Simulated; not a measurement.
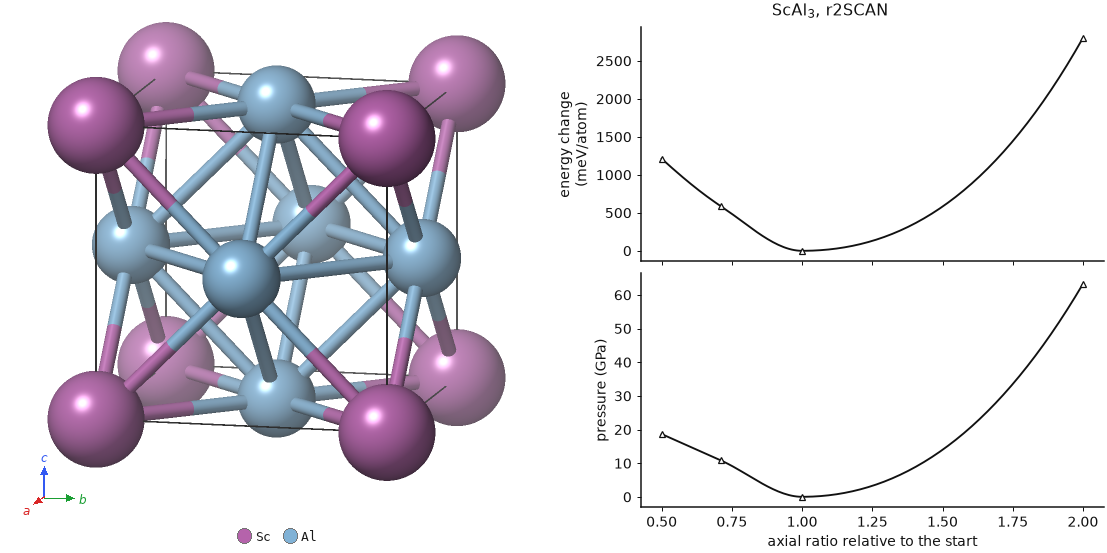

The picture above shows the energy change and pressure against relative axial ratio for ScAl₃, space group Pm-3m (No. 221). The cell is drawn beside the plot.

Starting cell:
```xyz
4
Lattice="4.0855 0.0000 0.0000 0.0000 4.0855 0.0000 0.0000 0.0000 4.0855" Properties=species:S:1:pos:R:3 pbc="T T T"
Sc    0.0000    0.0000    0.0000
Al    2.0428    0.0000    2.0428
Al    0.0000    2.0428    2.0428
Al    2.0428    2.0428    0.0000
```

How it was computed, with an electronic-structure code: deformation of a crystal at fixed volume, lengths along the axis scaled against those across it, fractional coordinates fixed, by plane-wave density functional theory with PAW datasets, free energies less that of the undisturbed cell, pressure positive in compression; scalar-relativistic. Level: r2SCAN, no spin polarisation.

- wave cutoff: 500 eV
- k mesh: 14×14×14
- occupations: Gaussian
- smearing width: 0.15 eV
- k shift: (0, 0, 0) (mesh steps)
- start: relaxed
- path: trigonal
- axis direction: (0.5774, 0.5774, 0.5774) (Cartesian unit vector)

**Where is the energy change lowest, and are there other minima?**

The lowest computed point is at relative axial ratio 1.00 (0 meV/atom), and no other minimum shows.

**Read off the course of the pressure.**

It goes from 18.7 GPa at relative axial ratio 0.50 to 63.3 GPa at 2.00, not monotonically, with a low of 0.0 GPa at 1.00.

Note: no spin polarisation, a magnetic state may lie lower.

Cost: 4 of the runs behind this (r2SCAN single point; inputs of 4 atoms) took 30 to 79 s of wall time each, on one thread of Intel Xeon at 2.5 GHz (Skylake/Cascade Lake). Launch command: `dft run input.yaml --threads 1 --pin off --max-ram 2560MiB --backend cpu --events-out ev --progress --plain --runs-dir out`. The hosts were shared with other jobs. The program was a development build.
